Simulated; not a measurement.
# Li9S3N (Pm-3m): the host for defect calculations, part 2 of 4

Aim: the runs on the perfect crystal Li9S3N (Pm-3m) that a defect calculation needs first.

Plane-wave PAW DFT, PBEsol; single point of the host's primitive cell on a dense mesh (the session's first sound run).

So far: Starting point; Primitive cell on a dense mesh.

## (3) Self-consistent run

This step: plane-wave PAW DFT, PBEsol; single point of the defect-free supercell, a test of its k-points.

System of this step: Li9S3N (Pm-3m). The cell holds 208 atoms: 144 Li, 48 S and 16 N. Cell: a = 15.428 Å, b = 15.428 Å, c = 15.428 Å, α = 60.0°, β = 60.0°, γ = 60.0°.

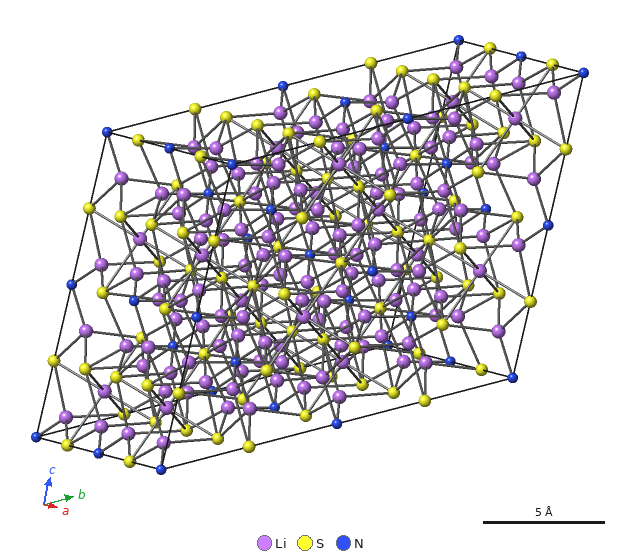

The cell of this step (lithium purple, sulfur yellow, nitrogen blue). Some periodic images of atoms are drawn too.

Input file pristine.sampling/input.yaml:

```yaml
crystal:
  lattice:
    - [0.0, 10.9094560367, 10.9094560367]
    - [10.9094560367, 0.0, 10.9094560367]
    - [10.9094560367, 10.9094560367, 0.0]
  atoms:
    - { symbol: Li, position: [0.0542406842, 0.3372779475, 0.0542406842] }
    - { symbol: Li, position: [0.3042406842, 0.0872779475, 0.3042406842] }
    - { symbol: Li, position: [0.0542406842, 0.0542406842, 0.0542406842] }
    - { symbol: Li, position: [0.3042406842, 0.3042406842, 0.3042406842] }
    - { symbol: Li, position: [0.1957593158, 0.1957593158, 0.1957593158] }
    - { symbol: Li, position: [0.4457593158, 0.4457593158, 0.4457593158] }
    - { symbol: Li, position: [0.1957593158, 0.4127220525, 0.1957593158] }
    - { symbol: Li, position: [0.4457593158, 0.1627220525, 0.4457593158] }
    - { symbol: Li, position: [0.1627220525, 0.4457593158, 0.4457593158] }
    - { symbol: Li, position: [0.4127220525, 0.1957593158, 0.1957593158] }
    - { symbol: Li, position: [0.0542406842, 0.0542406842, 0.3372779475] }
    - { symbol: Li, position: [0.3042406842, 0.3042406842, 0.0872779475] }
    - { symbol: Li, position: [0.125, 0.125, 0.125] }
    - { symbol: Li, position: [0.375, 0.375, 0.375] }
    - { symbol: Li, position: [0.0872779475, 0.3042406842, 0.3042406842] }
    - { symbol: Li, position: [0.3372779475, 0.0542406842, 0.0542406842] }
    - { symbol: Li, position: [0.1957593158, 0.1957593158, 0.4127220525] }
    - { symbol: Li, position: [0.4457593158, 0.4457593158, 0.1627220525] }
    - { symbol: S, position: [0.0, 0.0, 0.25] }
    - { symbol: S, position: [0.25, 0.25, 0.0] }
    - { symbol: S, position: [0.0, 0.25, 0.25] }
    - { symbol: S, position: [0.25, 0.0, 0.0] }
    - { symbol: S, position: [0.0, 0.25, 0.0] }
    - { symbol: S, position: [0.25, 0.0, 0.25] }
    - { symbol: "N", position: [0.0, 0.0, 0.0] }
    - { symbol: "N", position: [0.25, 0.25, 0.25] }
    - { symbol: Li, position: [0.0542406842, 0.3372779475, 0.5542406842] }
    - { symbol: Li, position: [0.3042406842, 0.0872779475, 0.8042406842] }
    - { symbol: Li, position: [0.0542406842, 0.0542406842, 0.5542406842] }
    - { symbol: Li, position: [0.3042406842, 0.3042406842, 0.8042406842] }
    - { symbol: Li, position: [0.1957593158, 0.1957593158, 0.6957593158] }
    - { symbol: Li, position: [0.4457593158, 0.4457593158, 0.9457593158] }
    - { symbol: Li, position: [0.1957593158, 0.4127220525, 0.6957593158] }
    - { symbol: Li, position: [0.4457593158, 0.1627220525, 0.9457593158] }
    - { symbol: Li, position: [0.1627220525, 0.4457593158, 0.9457593158] }
    - { symbol: Li, position: [0.4127220525, 0.1957593158, 0.6957593158] }
    - { symbol: Li, position: [0.0542406842, 0.0542406842, 0.8372779475] }
    - { symbol: Li, position: [0.3042406842, 0.3042406842, 0.5872779475] }
    - { symbol: Li, position: [0.125, 0.125, 0.625] }
    - { symbol: Li, position: [0.375, 0.375, 0.875] }
    - { symbol: Li, position: [0.0872779475, 0.3042406842, 0.8042406842] }
    - { symbol: Li, position: [0.3372779475, 0.0542406842, 0.5542406842] }
    - { symbol: Li, position: [0.1957593158, 0.1957593158, 0.9127220525] }
    - { symbol: Li, position: [0.4457593158, 0.4457593158, 0.6627220525] }
    - { symbol: S, position: [0.0, 0.0, 0.75] }
    - { symbol: S, position: [0.25, 0.25, 0.5] }
    - { symbol: S, position: [0.0, 0.25, 0.75] }
    - { symbol: S, position: [0.25, 0.0, 0.5] }
    - { symbol: S, position: [0.0, 0.25, 0.5] }
    - { symbol: S, position: [0.25, 0.0, 0.75] }
    - { symbol: "N", position: [0.0, 0.0, 0.5] }
    - { symbol: "N", position: [0.25, 0.25, 0.75] }
    - { symbol: Li, position: [0.0542406842, 0.8372779475, 0.0542406842] }
    - { symbol: Li, position: [0.3042406842, 0.5872779475, 0.3042406842] }
    - { symbol: Li, position: [0.0542406842, 0.5542406842, 0.0542406842] }
    - { symbol: Li, position: [0.3042406842, 0.8042406842, 0.3042406842] }
    - { symbol: Li, position: [0.1957593158, 0.6957593158, 0.1957593158] }
    - { symbol: Li, position: [0.4457593158, 0.9457593158, 0.4457593158] }
    - { symbol: Li, position: [0.1957593158, 0.9127220525, 0.1957593158] }
    - { symbol: Li, position: [0.4457593158, 0.6627220525, 0.4457593158] }
    - { symbol: Li, position: [0.1627220525, 0.9457593158, 0.4457593158] }
    - { symbol: Li, position: [0.4127220525, 0.6957593158, 0.1957593158] }
    - { symbol: Li, position: [0.0542406842, 0.5542406842, 0.3372779475] }
    - { symbol: Li, position: [0.3042406842, 0.8042406842, 0.0872779475] }
    - { symbol: Li, position: [0.125, 0.625, 0.125] }
    - { symbol: Li, position: [0.375, 0.875, 0.375] }
    - { symbol: Li, position: [0.0872779475, 0.8042406842, 0.3042406842] }
    - { symbol: Li, position: [0.3372779475, 0.5542406842, 0.0542406842] }
    - { symbol: Li, position: [0.1957593158, 0.6957593158, 0.4127220525] }
    - { symbol: Li, position: [0.4457593158, 0.9457593158, 0.1627220525] }
    - { symbol: S, position: [0.0, 0.5, 0.25] }
    - { symbol: S, position: [0.25, 0.75, 0.0] }
    - { symbol: S, position: [0.0, 0.75, 0.25] }
    - { symbol: S, position: [0.25, 0.5, 0.0] }
    - { symbol: S, position: [0.0, 0.75, 0.0] }
    - { symbol: S, position: [0.25, 0.5, 0.25] }
    - { symbol: "N", position: [0.0, 0.5, 0.0] }
    - { symbol: "N", position: [0.25, 0.75, 0.25] }
    - { symbol: Li, position: [0.0542406842, 0.8372779475, 0.5542406842] }
    - { symbol: Li, position: [0.3042406842, 0.5872779475, 0.8042406842] }
    - { symbol: Li, position: [0.0542406842, 0.5542406842, 0.5542406842] }
    - { symbol: Li, position: [0.3042406842, 0.8042406842, 0.8042406842] }
    - { symbol: Li, position: [0.1957593158, 0.6957593158, 0.6957593158] }
    - { symbol: Li, position: [0.4457593158, 0.9457593158, 0.9457593158] }
    - { symbol: Li, position: [0.1957593158, 0.9127220525, 0.6957593158] }
    - { symbol: Li, position: [0.4457593158, 0.6627220525, 0.9457593158] }
    - { symbol: Li, position: [0.1627220525, 0.9457593158, 0.9457593158] }
    - { symbol: Li, position: [0.4127220525, 0.6957593158, 0.6957593158] }
    - { symbol: Li, position: [0.0542406842, 0.5542406842, 0.8372779475] }
    - { symbol: Li, position: [0.3042406842, 0.8042406842, 0.5872779475] }
    - { symbol: Li, position: [0.125, 0.625, 0.625] }
    - { symbol: Li, position: [0.375, 0.875, 0.875] }
    - { symbol: Li, position: [0.0872779475, 0.8042406842, 0.8042406842] }
    - { symbol: Li, position: [0.3372779475, 0.5542406842, 0.5542406842] }
    - { symbol: Li, position: [0.1957593158, 0.6957593158, 0.9127220525] }
    - { symbol: Li, position: [0.4457593158, 0.9457593158, 0.6627220525] }
    - { symbol: S, position: [0.0, 0.5, 0.75] }
    - { symbol: S, position: [0.25, 0.75, 0.5] }
    - { symbol: S, position: [0.0, 0.75, 0.75] }
    - { symbol: S, position: [0.25, 0.5, 0.5] }
    - { symbol: S, position: [0.0, 0.75, 0.5] }
    - { symbol: S, position: [0.25, 0.5, 0.75] }
    - { symbol: "N", position: [0.0, 0.5, 0.5] }
    - { symbol: "N", position: [0.25, 0.75, 0.75] }
    - { symbol: Li, position: [0.5542406842, 0.3372779475, 0.0542406842] }
    - { symbol: Li, position: [0.8042406842, 0.0872779475, 0.3042406842] }
    - { symbol: Li, position: [0.5542406842, 0.0542406842, 0.0542406842] }
    - { symbol: Li, position: [0.8042406842, 0.3042406842, 0.3042406842] }
    - { symbol: Li, position: [0.6957593158, 0.1957593158, 0.1957593158] }
    - { symbol: Li, position: [0.9457593158, 0.4457593158, 0.4457593158] }
    - { symbol: Li, position: [0.6957593158, 0.4127220525, 0.1957593158] }
    - { symbol: Li, position: [0.9457593158, 0.1627220525, 0.4457593158] }
    - { symbol: Li, position: [0.6627220525, 0.4457593158, 0.4457593158] }
    - { symbol: Li, position: [0.9127220525, 0.1957593158, 0.1957593158] }
    - { symbol: Li, position: [0.5542406842, 0.0542406842, 0.3372779475] }
    - { symbol: Li, position: [0.8042406842, 0.3042406842, 0.0872779475] }
    - { symbol: Li, position: [0.625, 0.125, 0.125] }
    - { symbol: Li, position: [0.875, 0.375, 0.375] }
    - { symbol: Li, position: [0.5872779475, 0.3042406842, 0.3042406842] }
    - { symbol: Li, position: [0.8372779475, 0.0542406842, 0.0542406842] }
    - { symbol: Li, position: [0.6957593158, 0.1957593158, 0.4127220525] }
    - { symbol: Li, position: [0.9457593158, 0.4457593158, 0.1627220525] }
    - { symbol: S, position: [0.5, 0.0, 0.25] }
    - { symbol: S, position: [0.75, 0.25, 0.0] }
    - { symbol: S, position: [0.5, 0.25, 0.25] }
    - { symbol: S, position: [0.75, 0.0, 0.0] }
    - { symbol: S, position: [0.5, 0.25, 0.0] }
    - { symbol: S, position: [0.75, 0.0, 0.25] }
    - { symbol: "N", position: [0.5, 0.0, 0.0] }
    - { symbol: "N", position: [0.75, 0.25, 0.25] }
    - { symbol: Li, position: [0.5542406842, 0.3372779475, 0.5542406842] }
    - { symbol: Li, position: [0.8042406842, 0.0872779475, 0.8042406842] }
    - { symbol: Li, position: [0.5542406842, 0.0542406842, 0.5542406842] }
    - { symbol: Li, position: [0.8042406842, 0.3042406842, 0.8042406842] }
    - { symbol: Li, position: [0.6957593158, 0.1957593158, 0.6957593158] }
    - { symbol: Li, position: [0.9457593158, 0.4457593158, 0.9457593158] }
    - { symbol: Li, position: [0.6957593158, 0.4127220525, 0.6957593158] }
    - { symbol: Li, position: [0.9457593158, 0.1627220525, 0.9457593158] }
    - { symbol: Li, position: [0.6627220525, 0.4457593158, 0.9457593158] }
    - { symbol: Li, position: [0.9127220525, 0.1957593158, 0.6957593158] }
    - { symbol: Li, position: [0.5542406842, 0.0542406842, 0.8372779475] }
    - { symbol: Li, position: [0.8042406842, 0.3042406842, 0.5872779475] }
    - { symbol: Li, position: [0.625, 0.125, 0.625] }
    - { symbol: Li, position: [0.875, 0.375, 0.875] }
    - { symbol: Li, position: [0.5872779475, 0.3042406842, 0.8042406842] }
    - { symbol: Li, position: [0.8372779475, 0.0542406842, 0.5542406842] }
    - { symbol: Li, position: [0.6957593158, 0.1957593158, 0.9127220525] }
    - { symbol: Li, position: [0.9457593158, 0.4457593158, 0.6627220525] }
    - { symbol: S, position: [0.5, 0.0, 0.75] }
    - { symbol: S, position: [0.75, 0.25, 0.5] }
    - { symbol: S, position: [0.5, 0.25, 0.75] }
    - { symbol: S, position: [0.75, 0.0, 0.5] }
    - { symbol: S, position: [0.5, 0.25, 0.5] }
    - { symbol: S, position: [0.75, 0.0, 0.75] }
    - { symbol: "N", position: [0.5, 0.0, 0.5] }
    - { symbol: "N", position: [0.75, 0.25, 0.75] }
    - { symbol: Li, position: [0.5542406842, 0.8372779475, 0.0542406842] }
    - { symbol: Li, position: [0.8042406842, 0.5872779475, 0.3042406842] }
    - { symbol: Li, position: [0.5542406842, 0.5542406842, 0.0542406842] }
    - { symbol: Li, position: [0.8042406842, 0.8042406842, 0.3042406842] }
    - { symbol: Li, position: [0.6957593158, 0.6957593158, 0.1957593158] }
    - { symbol: Li, position: [0.9457593158, 0.9457593158, 0.4457593158] }
    - { symbol: Li, position: [0.6957593158, 0.9127220525, 0.1957593158] }
    - { symbol: Li, position: [0.9457593158, 0.6627220525, 0.4457593158] }
    - { symbol: Li, position: [0.6627220525, 0.9457593158, 0.4457593158] }
    - { symbol: Li, position: [0.9127220525, 0.6957593158, 0.1957593158] }
    - { symbol: Li, position: [0.5542406842, 0.5542406842, 0.3372779475] }
    - { symbol: Li, position: [0.8042406842, 0.8042406842, 0.0872779475] }
    - { symbol: Li, position: [0.625, 0.625, 0.125] }
    - { symbol: Li, position: [0.875, 0.875, 0.375] }
    - { symbol: Li, position: [0.5872779475, 0.8042406842, 0.3042406842] }
    - { symbol: Li, position: [0.8372779475, 0.5542406842, 0.0542406842] }
    - { symbol: Li, position: [0.6957593158, 0.6957593158, 0.4127220525] }
    - { symbol: Li, position: [0.9457593158, 0.9457593158, 0.1627220525] }
    - { symbol: S, position: [0.5, 0.5, 0.25] }
    - { symbol: S, position: [0.75, 0.75, 0.0] }
    - { symbol: S, position: [0.5, 0.75, 0.25] }
    - { symbol: S, position: [0.75, 0.5, 0.0] }
    - { symbol: S, position: [0.5, 0.75, 0.0] }
    - { symbol: S, position: [0.75, 0.5, 0.25] }
    - { symbol: "N", position: [0.5, 0.5, 0.0] }
    - { symbol: "N", position: [0.75, 0.75, 0.25] }
    - { symbol: Li, position: [0.5542406842, 0.8372779475, 0.5542406842] }
    - { symbol: Li, position: [0.8042406842, 0.5872779475, 0.8042406842] }
    - { symbol: Li, position: [0.5542406842, 0.5542406842, 0.5542406842] }
    - { symbol: Li, position: [0.8042406842, 0.8042406842, 0.8042406842] }
    - { symbol: Li, position: [0.6957593158, 0.6957593158, 0.6957593158] }
    - { symbol: Li, position: [0.9457593158, 0.9457593158, 0.9457593158] }
    - { symbol: Li, position: [0.6957593158, 0.9127220525, 0.6957593158] }
    - { symbol: Li, position: [0.9457593158, 0.6627220525, 0.9457593158] }
    - { symbol: Li, position: [0.6627220525, 0.9457593158, 0.9457593158] }
    - { symbol: Li, position: [0.9127220525, 0.6957593158, 0.6957593158] }
    - { symbol: Li, position: [0.5542406842, 0.5542406842, 0.8372779475] }
    - { symbol: Li, position: [0.8042406842, 0.8042406842, 0.5872779475] }
    - { symbol: Li, position: [0.625, 0.625, 0.625] }
    - { symbol: Li, position: [0.875, 0.875, 0.875] }
    - { symbol: Li, position: [0.5872779475, 0.8042406842, 0.8042406842] }
    - { symbol: Li, position: [0.8372779475, 0.5542406842, 0.5542406842] }
    - { symbol: Li, position: [0.6957593158, 0.6957593158, 0.9127220525] }
    - { symbol: Li, position: [0.9457593158, 0.9457593158, 0.6627220525] }
    - { symbol: S, position: [0.5, 0.5, 0.75] }
    - { symbol: S, position: [0.75, 0.75, 0.5] }
    - { symbol: S, position: [0.5, 0.75, 0.75] }
    - { symbol: S, position: [0.75, 0.5, 0.5] }
    - { symbol: S, position: [0.5, 0.75, 0.5] }
    - { symbol: S, position: [0.75, 0.5, 0.75] }
    - { symbol: "N", position: [0.5, 0.5, 0.5] }
    - { symbol: "N", position: [0.75, 0.75, 0.75] }
basis:
  ecutwfc: 420
  xc_grid: 2
hamiltonian:
  xc: pbesol
kpoints:
  mp_grid: { grid: [1, 1, 1] }
scf:
  occupations: { method: fermi_dirac, width: 0.01 }
  max_iter: 80
```

On the command line:

```sh
dft run input.yaml --threads 4 --pin off --max-ram 7536MiB --backend cpu --events-out ev --progress --plain --runs-dir out
```

Numbers of over 12 decimals in the logs are rounded to 6 here.

The program printed:

```text
[...]
Crystal: 208 atoms, lattice volume = 2596.805 Å³
Basis set: ecut = 420 eV, 50701 PW (Γ), exchange–correlation on 216×216×216 points (8 copies of the dense FFT grid, shifted against one another)
Bands: 608, of which v1, the nominal top of the filled ones, is band 400 counted from 1 (399 counted from 0)
Symmetry: 768 space group operations
[...]
k-points: 1
[...]
SCF iter   1: F=—  HF=-77983.484068 eV  |F-HF|=—  |Δ(HF+E_count)|=         —  Δρ=5.40e-3  dr2=9.77e-1  ethr=1.77e-3  ⟨swp⟩=7.0  Hψ=2457  notcnv=0  defer=126
[...]
SCF iter   6: F=-77983.139157 eV  HF=-77983.139157 eV  |F-HF|=9.98e-9  |Δ(HF+E_count)|=   2.32e-7  Δρ=1.73e-6  dr2=7.64e-8  ethr=1.25e-10  ⟨swp⟩=3.0  Hψ=1060  notcnv=0
SCF 1 converged in 6 iterations: F = -77983.139157 eV  dr2 = 7.64e-8
[...]
SCF converged after 6 iterations
Free energy (F): -77983.139157 eV
[...]
Internal energy: -77983.139157 eV  (E = F + TS)
E sigma→0 (E₀):  -77983.139157 eV
Fermi energy:    4.876136 eV
[...]
```

Wall time 13 s (4 threads of Intel Xeon 6975P-C (Granite Rapids), shared host); peak memory 4 GiB.

Numbers from this step:

```yaml
energy_over_dense_mesh: 0.004437 eV/atom
```

(Continued in part 3 of 4.)

[Logs are printed without paths, hosts, clocks, repeated set-up lines and the standing remarks that a program may print on its own settings, such as how far it seeks lower states.]

[Hosts, paths, dates, database ids (printed as entryN), source tags and the programs' standing remarks are cut or masked in the printed files.]

[Runs of the host that timed out are not shown.]

[For some hosts the program warned that the k-mesh of the response run may be too coarse for force constants and the static dielectric constant; such warnings are not always shown.]
